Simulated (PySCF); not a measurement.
# HF (hydrogen fluoride) at SVWN5/cc-pVTZ

Aim: the energy change on altering one bond length of HF (hydrogen fluoride) at SVWN5/cc-pVTZ, from 2 runs. The job is set up through a Python script.

Program for the calculation: PySCF 2.14.0.

4 further runs of the same task are left out: 4 set aside as unsound or not needed.

**The experiment to reproduce.**

NIST CCCBDB quotes, for the gas: dipole moment 1.82 D.

How close the calculation comes is told below.

## Step 1: The structure to begin with

HF: 2 atoms, total charge 0, spin state singlet. SMILES: `F`. The coordinates come from a PBE0-D4/def2-TZVP relaxation.

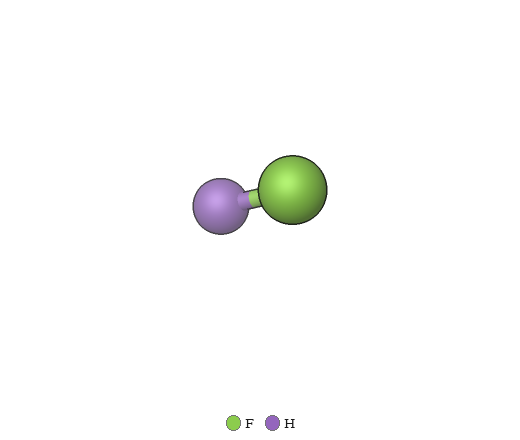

Viewed from a chosen angle; fluorine green, hydrogen purple.

## Step 2: A single-point energy at SVWN5/cc-pVTZ

The input, input.py:

```python
from pyscf import gto, dft

mol = gto.M(
    atom='''
F     -0.390000     0.144600    -0.196400
H      0.390000    -0.144600     0.196400
''',
    max_memory=1860,
    basis='cc-pvtz',
    verbose=3,
    charge=0,
)

mf = dft.RKS(mol, xc='svwn')
mf.conv_tol = 1e-10
mf.grids.level = 5
mf.kernel()
if not mf.converged:
    mf = mf.newton().run(mf.mo_coeff, mf.mo_occ)

e_final = mf.e_tot
print(f'total energy: {e_final:.8f} hartree')
```

Run with:

```console
OMP_NUM_THREADS=1 python input.py
```

Standard output:

```text
converged SCF energy = -99.8339662242138
total energy: -99.83396622 hartree
```

Run time: 1.6 s. Hardware: 1 thread of Arm Neoverse V1, shared host; peak memory 0.16 GiB.

## Step 3: The distorted shape, same level

The input, calc.py:

```python
from pyscf import gto, dft

mol = gto.Mole()
mol.atom = '''
F   -0.507038   0.187994  -0.255339
H    0.390000  -0.144600   0.196400
'''
mol.spin = 0
mol.basis = 'cc-pvtz'
mol.verbose = 4
mol.max_memory = 1860
mol.charge = 0
mol.build()

mf = dft.RKS(mol)
mf.xc = 'svwn'
mf.grids.level = 5
mf.conv_tol = 1e-10
mf.kernel()
if not mf.converged:
    mf = mf.newton().run(mf.mo_coeff, mf.mo_occ)

e_tot = mf.e_tot
print('E(%s) = %.9f' % ('SVWN5', e_tot))
```

Run with:

```console
OMP_NUM_THREADS=1 python calc.py
```

Standard output:

```text
PySCF version 2.14.0

[INPUT] num. atoms = 2
[INPUT] num. electrons = 10
[INPUT] charge = 0
[INPUT] spin (= nelec alpha-beta = 2S) = 0
[INPUT] symmetry False subgroup None
[INPUT] Mole.unit = angstrom
[INPUT] Symbol           X                Y                Z      unit          X                Y                Z       unit  Magmom
[INPUT]  1 F     -0.507038000000   0.187994000000  -0.255339000000 AA   -0.958162954747   0.355257173061  -0.482520778920 Bohr   0.0
[INPUT]  2 H      0.390000000000  -0.144600000000   0.196400000000 AA    0.736993188580  -0.273254397612   0.371142210865 Bohr   0.0

nuclear repulsion = 4.50150733177764
number of shells = 15
number of NR pGTOs = 58
number of NR cGTOs = 44
basis = cc-pvtz
ecp = {}

******** <class 'pyscf.dft.rks.RKS'> ********
method = RKS
initial guess = minao
damping factor = 0
level_shift factor = 0
DIIS = <class 'pyscf.scf.diis.CDIIS'>
diis_start_cycle = 1
diis_space = 8
diis_damp = 0
SCF conv_tol = 1e-10
SCF conv_tol_grad = None
SCF max_cycles = 50
direct_scf = True
direct_scf_tol = 1e-13
XC library pyscf.dft.libxc version 7.0.0
    S. Lehtola, C. Steigemann, M. J.T. Oliveira, and M. A.L. Marques.,  SoftwareX 7, 1–5 (2018)
XC functionals = svwn
    P. A. M. Dirac.,  Math. Proc. Cambridge Philos. Soc. 26, 376 (1930)
    F. Bloch.,  Z. Phys. 57, 545 (1929)
    S. H. Vosko, L. Wilk, and M. Nusair.,  Can. J. Phys. 58, 1200 (1980)
radial grids:
    Treutler-Ahlrichs [JCP 102, 346 (1995); DOI:10.1063/1.469408] (M4) radial grids

becke partition: Becke, JCP 88, 2547 (1988); DOI:10.1063/1.454033
pruning grids: <function nwchem_prune>
grids dens level: 5
symmetrized grids: False
atomic radii adjust function: <function treutler_atomic_radii_adjust>
small_rho_cutoff = 0
Set gradient conv threshold to 1e-05
Initial guess from minao.
tot grids = 67424
init E= -99.7145993889616
  HOMO = -0.438392727917768  LUMO = -0.0373943741773921  gap/eV = 10.91172
cycle= 1 E= -99.768388759677  delta_E= -0.0538  |g|= 0.554  |ddm|= 0.725
  HOMO = -0.186533253668621  LUMO = -0.00651321777418445  gap/eV = 4.89859
cycle= 2 E= -99.5937610560315  delta_E= 0.175  |g|= 1.22  |ddm|= 0.686
  HOMO = -0.329020725560042  LUMO = -0.0392123298771345  gap/eV = 7.88609
cycle= 3 E= -99.8216043785357  delta_E= -0.228  |g|= 0.0254  |ddm|= 0.446
  HOMO = -0.328274407022347  LUMO = -0.0376708325573354  gap/eV = 7.90773
cycle= 4 E= -99.8216930820344  delta_E= -8.87e-05  |g|= 0.00915  |ddm|= 0.0143
  HOMO = -0.329509078862337  LUMO = -0.0388742591397158  gap/eV = 7.90858
cycle= 5 E= -99.8217031485858  delta_E= -1.01e-05  |g|= 0.00182  |ddm|= 0.00336
  HOMO = -0.329840781881731  LUMO = -0.0389822898929761  gap/eV = 7.91466
cycle= 6 E= -99.8217037257541  delta_E= -5.77e-07  |g|= 5.1e-05  |ddm|= 0.000826
  HOMO = -0.329838839436225  LUMO = -0.0389805020973473  gap/eV = 7.91466
cycle= 7 E= -99.8217037261965  delta_E= -4.42e-10  |g|= 7.13e-06  |ddm|= 2.89e-05
  HOMO = -0.329839469231524  LUMO = -0.0389801497167976  gap/eV = 7.91469
cycle= 8 E= -99.8217037262075  delta_E= -1.1e-11  |g|= 5.09e-07  |ddm|= 4.7e-06
  HOMO = -0.329839311296687  LUMO = -0.0389802062500699  gap/eV = 7.91468
Extra cycle  E= -99.8217037262074  delta_E= 1.28e-13  |g|= 9.86e-07  |ddm|= 7.16e-07
converged SCF energy = -99.8217037262074
E(SVWN5) = -99.821703726
```

It took 1.6 s on 1 thread of Arm Neoverse V1, shared host; peak memory 0.16 GiB.

## Step 4: Summary of results

At SVWN5/cc-pVTZ:

| quantity | value |
| --- | --- |
| first shape: total energy | -99.83397 Eh |
| first shape: dipole moment | 1.83 D |
| first shape: HOMO energy | -9.31 eV |
| first shape: LUMO energy | 0.16 eV |
| first shape: HOMO–LUMO gap | 9.47 eV |
| distorted shape: total energy | -99.82170 Eh |
| distorted shape: dipole moment | 2.04 D |
| distorted shape: HOMO energy | -8.98 eV |
| distorted shape: LUMO energy | -1.06 eV |
| distorted shape: HOMO–LUMO gap | 7.91 eV |
| energy change with the F1–H2 bond stretched from 0.920 to 1.058 Å | 0.334 eV |

In words: With the F1–H2 bond stretched from 0.920 to 1.058 Å the energy rises by 0.33 eV (7.7 kcal/mol). The first shape isn't relaxed at this level, so the change isn't measured from a minimum. The measured dipole moment is 1.82 D (NIST CCCBDB); the computed value is 0.01 D (0.6 %) too high.
